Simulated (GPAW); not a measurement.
# Core-hole calculation of the O K edge in SrHfO3 (Pm-3m), part 2 of 3

Aim: the near-edge shape at the O K edge of SrHfO3 (Pm-3m), and what the core hole does to it.

GPAW 26.7.0; X-ray absorption from dipole matrix elements to empty bands, plane-wave PAW LDA.

So far. Step 2 (The field without a hole): The mesh shows a gap of 3.59 eV, so the hole is first treated in a charged cell, without the excited electron. Step 3 (Spectrum without a core hole, O atom 3): Main maxima below 24 eV (height): 2.8 eV (1.93), 4.3 eV (2.36), 10.1 eV (1.83) and 16.6 eV (0.88). A K edge sees empty p states; the first features are O p mixed into the empty d states of the Hf neighbours, and the broad ones above probably into the cations' higher empty bands.

## (5) Spectrum with FCH, O atom 3

The holes are 7.1 Å apart. In GPAW the data set carries the hole's charge, so charge=0 means a charged cell and charge=-1 a neutral one. The excited electron is left out and a uniform background balances the charge. After the field has converged, empty bands are computed with the density fixed and the dipole matrix elements are summed.

Contents of xas.py:

```python
import numpy as np
from ase import Atoms
from ase.parallel import parprint, paropen
from gpaw import GPAW, PW, FermiDirac, Mixer, MixerDif, setup_paths
from gpaw.test import gen
setup_paths.insert(0, '.')
gen('O', name='fch1s', xcname='LDA', corehole=(1, 0, 1), write_xml=True)
from gpaw.mpi import world
world.barrier()

atoms = Atoms('Hf4Sr4O12',
    cell=[[4.1138, 4.1138, 4.1138],
     [-4.1138, 4.1138, -4.1138],
     [-4.1138, -4.1138, 4.1138]],
    scaled_positions=[[0, 0, 0],
     [0, 0.5, 0.5],
     [0.5, 0, 0.5],
     [0.5, 0.5, 0],
     [0.5, 0, 0],
     [0.5, 0.5, 0.5],
     [0, 0, 0.5],
     [0, 0.5, 0],
     [0.25, 0, 0.25],
     [0.25, 0.5, 0.75],
     [0.75, 0, 0.75],
     [0.75, 0.5, 0.25],
     [0.25, 0.25, 0],
     [0.25, 0.75, 0.5],
     [0.75, 0.25, 0.5],
     [0.75, 0.75, 0],
     [0, 0.75, 0.75],
     [0, 0.25, 0.25],
     [0.5, 0.75, 0.25],
     [0.5, 0.25, 0.75]],
    pbc=True)
atoms.calc = calc = GPAW(legacy_gpaw=True, mode=PW(500), xc='LDA', setups={8: 'fch1s'},
    kpts={'size': (3, 3, 3), 'gamma': True}, occupations=FermiDirac(0.02),
    charge=0, mixer=Mixer(0.1, 5, 50), maxiter=150,
    convergence={'density': 0.0001}, txt='scf.txt')
energy = atoms.get_potential_energy() + calc.get_reference_energy()
ef = calc.get_fermi_level()
out = dict(energy=energy, fermi=ef, forces=atoms.get_forces().tolist())
parprint(f'all-electron energy {energy:.4f} eV, Fermi level {ef:.4f} eV')
ev = np.array([[calc.get_eigenvalues(k, s) for k in range(len(calc.get_ibz_k_points()))] for s in range(calc.get_number_of_spins())])
out['homo'], out['lumo'], out['counts'] = ev[ev < ef].max(), ev[ev > ef].min(), sorted(set((ev < ef).sum((0, 2)).tolist()))
out['filled'] = (ev[:, 0] < ef).sum(1).tolist()

from ase.units import Ha
from gpaw.xas import dipole_matrix_elements
nb = int(calc.get_number_of_electrons() / 2) + 188
top, nb = nb, nb + 8 + nb // 12
nscf = calc.fixed_density(kpts={'size': (4, 4, 4), 'gamma': True}, nbands=nb,
    convergence={'bands': top, 'eigenstates': 1e-5}, maxiter=60, txt='nscf.txt')
cell = atoms.cell.array
ops = [cell.T @ U.T @ np.linalg.inv(cell.T) for U in nscf.wfs.kd.symmetry.op_scc]
filled = [80]  # bands filled in the ground state, by spin
E = np.arange(-6, 34, 0.1)
fwhm = np.interp(E, [4, 25], [0.9, 3.5])
Y, X, zero, highest = 0, 0, 1e9, 1e9
for spin in range(nscf.get_number_of_spins()):
    wfs = nscf.wfs
    A = dipole_matrix_elements(wfs.setups[8])
    eps = np.zeros((wfs.kd.nibzkpts, nb))
    d = np.zeros((3, A.shape[1], wfs.kd.nibzkpts, nb), complex)
    for kpt in wfs.kpt_u:
        if kpt.s == spin and 8 in kpt.P_ani:
            eps[kpt.k] = kpt.eps_n * Ha
            d[:, :, kpt.k] = (kpt.weight * wfs.nspins / 2) ** 0.5 * np.inner(A, kpt.P_ani[8])
    world.sum(eps)
    world.sum(d)
    T = np.einsum('amkn,bmkn->abkn', d, d.conj()).real
    T = sum(np.einsum('ai,ijkn,bj->abkn', R, T, R) for R in ops) / len(ops)
    empty = np.ones_like(eps, bool) & (np.arange(nb) >= filled[spin])
    zero, highest = min(zero, eps[empty].min()), min(highest, eps[:, top - 1].min())
    lines = [(eps, T, empty)] if spin == 0 else lines + [(eps, T, empty)]
for eps, T, empty in lines:
    f = np.einsum('aakn->akn', T).reshape(3, -1)
    x = eps.ravel() - zero
    w = np.interp(x, E, fwhm) / 2.35482
    g = np.exp(-0.5 * ((E[:, None] - x) / w) ** 2) / (w * (2 * np.pi) ** 0.5)
    Y = Y + (f * empty.ravel()) @ g.T
    X = X + (f * ~empty.ravel()) @ g.T
out.update(E=E.round(2).tolist(), xas=Y.tolist(), xes=X.tolist(), zero=zero, valid=highest - zero, nk=len(eps), nb=nb)
for i in range(0, len(E), 10):
    parprint(f'{E[i]:7.2f}', *(f'{v:10.3e}' for v in Y[:, i]))
import json
with paropen('out.json', 'w') as f:
    json.dump(out, f)
```

Command:

```sh
$ OMP_NUM_THREADS=1 mpirun -n 4 gpaw python xas.py
```

Numbers of over 12 decimals in the logs are rounded to 6 here.

What it wrote:

```text
Input parameters:
  convergence: {density: 0.0001}
  kpts: {gamma: True,
         size: (3, 3, 3)}
  maxiter: 150
  mixer: {backend: pulay,
          beta: 0.1,
          method: separate,
          nmaxold: 5,
          weight: 50}
  mode: {ecut: 500.0,
         name: pw}
  occupations: {fixmagmom: False,
                name: fermi-dirac,
                width: 0.02}
  setups: {8: fch1s}

Initialize ...

[... PAW data sets ...]

Reference energy: -2007936.484302  # eV

Spin-paired calculation

[... convergence settings ...]
Symmetries present (total): 8
  [... symmetry matrices ...]

27 k-points: 3 x 3 x 3 Monkhorst-Pack grid
6 k-points in the irreducible part of the Brillouin zone
       k-points in crystal coordinates                weights
   0:     0.00000000    0.00000000    0.00000000          1/27
   1:     0.33333333   -0.33333333    0.33333333          2/27
   2:     0.33333333    0.00000000   -0.33333333          4/27
   3:     0.33333333    0.00000000    0.00000000          8/27
   4:     0.33333333    0.33333333   -0.33333333          4/27
   5:     0.33333333    0.33333333    0.33333333          8/27

Wave functions: Plane wave expansion
  Cutoff energy: 500.000 eV
  Number of coefficients (min, max): 7011, 7079
  Pulay-stress correction: 0.000000 eV/Ang^3 (de/decut=0.000000)
  Using FFTW library
  Wavefunction extrapolation:
    Improved wavefunction reuse through dual PAW basis

Occupation numbers: Fermi-Dirac:
  width: 0.0200  # eV

Eigensolver
   Davidson(niter=2)

Densities:
  Coarse grid: 40*40*40 grid
  Fine grid: 80*80*80 grid
  Total Charge: 1.000000

Density mixing:
  Method: separate
  Backend: pulay
  Linear mixing parameter: 0.1
  old densities: 5
  Width of damping distribution: 1.1
  Damping of long wavelength oscillations: 50

[... Hamiltonian set-up ...]
Number of atoms: 20
Number of atomic orbitals: 120
Number of bands in calculation: 100
Number of valence electrons: 160
Bands to converge: occupied

... initialized

Initializing position-dependent things.

Density initialized from atomic densities
Creating initial wave functions:
  100 bands from LCAO basis set

                        O
                         O
                   O    HfO
                    Sr      O Sr

              O      O  O Hf
               O Sr      O
         O    Hf   O    Hf

                    Sr

Atomic positions and initial magnetic moments

Positions:
   0 Hf     0.000000    0.000000    0.000000    ( 0.0000,  0.0000,  0.0000)
   1 Hf    -4.113800    0.000000    0.000000    ( 0.0000,  0.0000,  0.0000)
   2 Hf     0.000000    0.000000    4.113800    ( 0.0000,  0.0000,  0.0000)
   3 Hf     0.000000    4.113800    0.000000    ( 0.0000,  0.0000,  0.0000)
   4 Sr     2.056900    2.056900    2.056900    ( 0.0000,  0.0000,  0.0000)
   5 Sr    -2.056900    2.056900    2.056900    ( 0.0000,  0.0000,  0.0000)
   6 Sr    -2.056900   -2.056900    2.056900    ( 0.0000,  0.0000,  0.0000)
[...]
17 O     -2.056900    0.000000    0.000000    ( 0.0000,  0.0000,  0.0000)
  18 O     -2.056900    4.113800    0.000000    ( 0.0000,  0.0000,  0.0000)
  19 O     -2.056900   -0.000000    4.113800    ( 0.0000,  0.0000,  0.0000)

Unit cell:
           periodic     x           y           z      points  spacing
  1. axis:    yes    4.113800    4.113800    4.113800    40     0.1454
  2. axis:    yes   -4.113800    4.113800   -4.113800    40     0.1454
  3. axis:    yes   -4.113800   -4.113800    4.113800    40     0.1454

  Lengths:   7.125311   7.125311   7.125311
  Angles:  109.471221 109.471221 109.471221

Effective grid spacing dv^(1/3) = 0.1633

iter:   1  -224.997642
iter:   2  -213.644236   -0.71  -0.94
iter:   3  -201.601463   -0.17  -1.05
iter:   4  -201.151148   -1.10  -1.37
iter:   5  -201.130206   -1.53  -1.51
iter:   6  -201.078228c  -1.45  -1.93
iter:   7  -200.890856   -2.18  -2.08
iter:   8  -200.880856   -3.44  -2.44
iter:   9  -200.872773c  -2.76  -2.53
iter:  10  -200.863538c  -3.26  -2.87
iter:  11  -200.862863c  -4.32  -3.19
iter:  12  -200.862775c  -5.42  -3.41
iter:  13  -200.862728c  -5.19  -3.56
iter:  14  -200.862689c  -5.90  -3.76
iter:  15  -200.862692c  -5.99  -3.85
iter:  16  -200.862676c  -6.37  -4.14c
iter:  17  -200.862673c  -6.73  -4.27c
iter:  18  -200.862673c  -7.56c -4.38c

Converged after 18 iterations.

Dipole moment: (0.000000, 0.000000, -0.547316) |e|*Ang

Energy contributions relative to reference atoms: (reference = -2007936.484302)

Kinetic:       +108.389480
Potential:     -141.347142
External:        +0.000000
XC:            -166.676657
Entropy (-ST):   -0.000000
Local:           -1.228354
SIC:             +0.000000
--------------------------
Free energy:   -200.862673
Extrapolated:  -200.862673

Showing only first 2 kpts
 Kpt  Band  Eigenvalues  Occupancy
  0    78      5.61504    2.00000
  0    79      5.73388    2.00000
  0    80      9.24267    0.00000
  0    81      9.24267    0.00000

  1    78      5.38511    2.00000
  1    79      5.78491    2.00000
  1    80      9.72059    0.00000
[...]
Fermi level: 6.41796

Gap: 3.458 eV
Transition (v -> c):
  (s=0, k=1, n=79, [0.33, -0.33, 0.33]) -> (s=0, k=0, n=80, [0.00, 0.00, 0.00])
Direct/indirect transitions are different
Direct gap: 3.509 eV
Transition at: (s=0, k=0, n=79, [0.00, 0.00, 0.00])

Forces in eV/Ang:
  0 Hf    0.00000    0.00000   -3.69435
  1 Hf    0.00000    0.00000    0.00000
  2 Hf    0.00000    0.00000    3.69435
  3 Hf    0.00000    0.00000    0.00000
  4 Sr    0.50944    0.50944   -0.00000
  5 Sr   -0.50944    0.50944   -0.00000
  6 Sr   -0.50944   -0.50944   -0.00000
[...]
17 O     0.65383   -0.00000    0.46514
 18 O    -0.65383   -0.00000   -0.46514
 19 O     0.65383   -0.00000   -0.46514
Scalar-relativistic atomic LDA calculation for O (Oxygen, Z=8)
Core hole in 1s state (1s occupation: 1.0)
300 radial gridpoints.
|------------------------------------------------|
|------------------------------------------------|
[... the atom generator's iteration count ...]

Energy contributions:
-------------------------
Kinetic:      +54.046737
XC:            -5.876031
Potential:   -102.458324
-------------------------
Total:        -54.287618

state      eigenvalue         ekin         rmax
-----------------------------------------------
1s^1.0 :   -21.731873    30.611423        0.127
2s^2.0 :    -1.594915     4.066245        0.801
2p^4.0 :    -1.067100     3.825706        0.682
-----------------------------------------------
(units: Bohr and Hartree)

Generating PAW setup
Kinetic energy of the core from tauc = 30.636371
Cutoffs:
rc(s)=1.300
rc(p)=1.130
rc(d)=1.170
rc(vbar)=1.300
rc(comp)=1.260
rc(nct)=1.300

Kinetic energy of the core states: 30.611423
Charge: 1.0
Core electrons: 1.0
Valence electrons: 6.0
Pseudo-core charge: 0.000198
Shape function alpha=6.299
Pseudo-electron charge 5.280306
state    eigenvalue         norm
--------------------------------
2s(2) :    -1.594915     1.065643
*s    :    -0.594915
2p(4) :    -1.067100     0.787205
*p    :    -0.067100
*d    :     0.000000
--------------------------------

Diagonalizing with gridspacing h=0.050

state   all-electron     PAW
-------------------------------
2s:      -1.594915    -1.596334
2p:      -1.067100    -1.073375
*d:                   -0.060686
*f:                   -0.013559
-------------------------------
all-electron energy -2008137.3470 eV, Fermi level 6.4180 eV
[...]
31.00  5.266e-05  5.266e-05  1.047e-04
  32.00  4.626e-05  4.626e-05  9.789e-05
  33.00  4.409e-05  4.409e-05  8.491e-05
```

It took 6.5 min on 4 MPI ranks of Arm Neoverse V1, shared host; peak memory 0.65 GiB; 26 min of CPU time.

The O K spectrum, O atom 3, full core hole (charged cell) (energy from the lowest empty level; intensity scaled to a mean of 1 over the first 20 eV):

```tsv
E (eV)	intensity
-2.0	0.00
-0.5	0.00
1.0	0.81
2.5	2.05
4.0	1.33
5.5	0.98
7.0	1.11
8.5	1.96
10.0	0.95
11.5	0.57
13.0	0.32
14.5	0.64
16.0	1.00
17.5	0.76
19.0	0.53
20.5	0.42
22.0	0.40
23.5	0.52
25.0	0.70
26.5	0.89
28.0	1.05
29.5	1.13
31.0	1.06
```

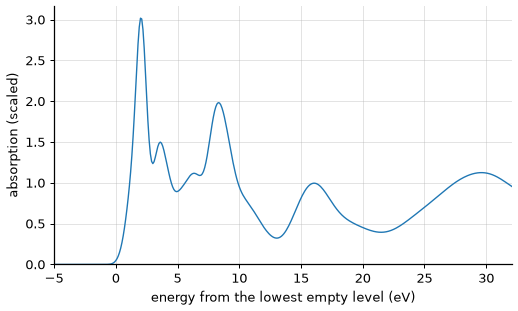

The O K edge, O atom 3, full core hole (charged cell): main maxima at 2.0, 3.6 and 8.3 eV.

Main maxima below 24 eV (height): 2.0 eV (3.02), 3.6 eV (1.50), 8.3 eV (1.98) and 16.1 eV (1.00). 

The hole costs E(hole) − E(ground) = 525.98 eV, and the lowest empty level of the hole cell on the spectrum's mesh lies at 9.24 eV, which puts the zero at 535.23 eV. One term is added: -8.83 eV, since the hole is spin-paired here and a spin-polarised one costs that much less in the free atom (computed apart). The photon energy is then 526.39 eV. The functional and the charged cell's background leave an error in such absolute values: in the free atom LDA prices this hole 4.1 eV below PBE (computed apart), and PBE is itself good to a few eV.

## (6) Excitation energy, O atom 3

With the excited electron kept in the cell the system stays neutral, and the energy difference is an excitation energy by itself. In a small cell that electron takes up a good share of the lowest empty band, or all of one, which shifts the value from the true onset.

Changed against the first core-hole run: core hole to XCH, with the smearing that suits a partly filled band.

Contents of scf.py:

```python
import numpy as np
from ase import Atoms
from ase.parallel import parprint, paropen
from gpaw import GPAW, PW, FermiDirac, Mixer, MixerDif, setup_paths
from gpaw.test import gen
setup_paths.insert(0, '.')
gen('O', name='fch1s', xcname='LDA', corehole=(1, 0, 1), write_xml=True)
from gpaw.mpi import world
world.barrier()

atoms = Atoms('Hf4Sr4O12',
    cell=[[4.1138, 4.1138, 4.1138],
     [-4.1138, 4.1138, -4.1138],
     [-4.1138, -4.1138, 4.1138]],
    scaled_positions=[[0, 0, 0],
     [0, 0.5, 0.5],
     [0.5, 0, 0.5],
     [0.5, 0.5, 0],
     [0.5, 0, 0],
     [0.5, 0.5, 0.5],
     [0, 0, 0.5],
     [0, 0.5, 0],
     [0.25, 0, 0.25],
     [0.25, 0.5, 0.75],
     [0.75, 0, 0.75],
     [0.75, 0.5, 0.25],
     [0.25, 0.25, 0],
     [0.25, 0.75, 0.5],
     [0.75, 0.25, 0.5],
     [0.75, 0.75, 0],
     [0, 0.75, 0.75],
     [0, 0.25, 0.25],
     [0.5, 0.75, 0.25],
     [0.5, 0.25, 0.75]],
    pbc=True)
atoms.calc = calc = GPAW(legacy_gpaw=True, mode=PW(500), xc='LDA', setups={8: 'fch1s'},
    kpts={'size': (3, 3, 3), 'gamma': True}, occupations=FermiDirac(0.04),
    charge=-1, mixer=Mixer(0.1, 5, 50), maxiter=150,
    convergence={'density': 0.0001}, txt='scf.txt')
energy = atoms.get_potential_energy() + calc.get_reference_energy()
ef = calc.get_fermi_level()
out = dict(energy=energy, fermi=ef, forces=atoms.get_forces().tolist())
parprint(f'all-electron energy {energy:.4f} eV, Fermi level {ef:.4f} eV')
ev = np.array([[calc.get_eigenvalues(k, s) for k in range(len(calc.get_ibz_k_points()))] for s in range(calc.get_number_of_spins())])
out['homo'], out['lumo'], out['counts'] = ev[ev < ef].max(), ev[ev > ef].min(), sorted(set((ev < ef).sum((0, 2)).tolist()))
out['filled'] = (ev[:, 0] < ef).sum(1).tolist()
import json
with paropen('out.json', 'w') as f:
    json.dump(out, f)
```

Command:

```sh
$ OMP_NUM_THREADS=1 mpirun -n 4 gpaw python scf.py
```

What it wrote:

```text
Input parameters:
  charge: -1
  convergence: {density: 0.0001}
  kpts: {gamma: True,
         size: (3, 3, 3)}
  maxiter: 150
  mixer: {backend: pulay,
          beta: 0.1,
          method: separate,
          nmaxold: 5,
          weight: 50}
  mode: {ecut: 500.0,
         name: pw}
  occupations: {fixmagmom: False,
                name: fermi-dirac,
                width: 0.04}
  setups: {8: fch1s}

Initialize ...

[...]
2s(2) :    -1.594915     1.065643
*s    :    -0.594915
2p(4) :    -1.067100     0.787205
*p    :    -0.067100
*d    :     0.000000
--------------------------------

Diagonalizing with gridspacing h=0.050

state   all-electron     PAW
-------------------------------
2s:      -1.594915    -1.596334
2p:      -1.067100    -1.073375
*d:                   -0.060686
*f:                   -0.013559
-------------------------------
all-electron energy -2008127.6394 eV, Fermi level 10.0027 eV
[key lines of the parts left out:]
Converged after 19 iterations.
Dipole moment: (0.000000, 0.000000, -0.538402) |e|*Ang
Free energy:   -191.167842
Fermi level: 10.00270
```

Run time: 61 s. Hardware: 4 MPI ranks; peak memory 0.32 GiB.

The total-energy difference is 535.69 eV. With the free-atom term of -8.83 eV for this edge, the photon energy is 526.86 eV.

## (7) Supercell without a hole, the energy reference

The cutoff changes for the next run, so it gets a reference energy of its own.

Edit scf.py of step 6 so:

```diff
@@ -6,3 +6,3 @@
 setup_paths.insert(0, '.')
-gen('O', name='fch1s', xcname='LDA', corehole=(1, 0, 1), write_xml=True)
+gen('O', name='nch1s', xcname='LDA', corehole=(1, 0, 0), write_xml=True)
 from gpaw.mpi import world
@@ -35,5 +35,5 @@
     pbc=True)
-atoms.calc = calc = GPAW(legacy_gpaw=True, mode=PW(500), xc='LDA', setups={8: 'fch1s'},
-    kpts={'size': (3, 3, 3), 'gamma': True}, occupations=FermiDirac(0.04),
-    charge=-1, mixer=Mixer(0.1, 5, 50), maxiter=150,
+atoms.calc = calc = GPAW(legacy_gpaw=True, mode=PW(160), xc='LDA', setups={8: 'nch1s'},
+    kpts={'size': (3, 3, 3), 'gamma': True}, occupations=FermiDirac(0.02),
+    charge=0, mixer=Mixer(0.1, 5, 50), maxiter=150,
     convergence={'density': 0.0001}, txt='scf.txt')
```

What it wrote:

```text
Input parameters:
  convergence: {density: 0.0001}
  kpts: {gamma: True,
         size: (3, 3, 3)}
  maxiter: 150
  mixer: {backend: pulay,
          beta: 0.1,
          method: separate,
          nmaxold: 5,
          weight: 50}
  mode: {ecut: 160.0,
         name: pw}
  occupations: {fixmagmom: False,
                name: fermi-dirac,
                width: 0.02}
  setups: {8: nch1s}

Initialize ...

[...]
2s(2) :    -0.872866     1.079797
*s    :     0.127134
2p(4) :    -0.337925     0.876472
*p    :     0.662075
*d    :     0.000000
--------------------------------

Diagonalizing with gridspacing h=0.050

state   all-electron     PAW
-------------------------------
2s:      -0.872866    -0.873954
2p:      -0.337925    -0.341740
*d:                    0.050276
*f:                    0.077289
-------------------------------
all-electron energy -2008238.2348 eV, Fermi level 8.8085 eV
[key lines of the parts left out:]
Converged after 18 iterations.
Dipole moment: (0.000000, 0.000000, 0.000000) |e|*Ang
Free energy:   +248.916241
Fermi level: 8.80855
```

Elapsed: 17 s, on 4 MPI ranks; peak memory 0.21 GiB; 69 s of CPU time.

The run finished; it serves as a test, and its numbers are not taken as the result.

(Continued in part 3 of 3.)

[Banner, clock and machine lines of the logs are left out without a mark of their own.]

[Logs are printed without paths, hosts, clocks, repeated set-up lines and the standing remarks that a program may print on its own settings, such as how far it seeks lower states.]

[Hosts, paths, dates, database ids (printed as entryN), source tags and the programs' standing remarks are cut or masked in the printed files.]

[Lists of maxima count a maximum above −3 eV only where it reaches 4 % of the highest in the window and stands out from its surroundings by 2 % of it (1.5 % where it reaches 55 %); shoulders and weaker maxima are passed over, and of the rest the first, up to two pre-edge ones and the few strongest are named.]
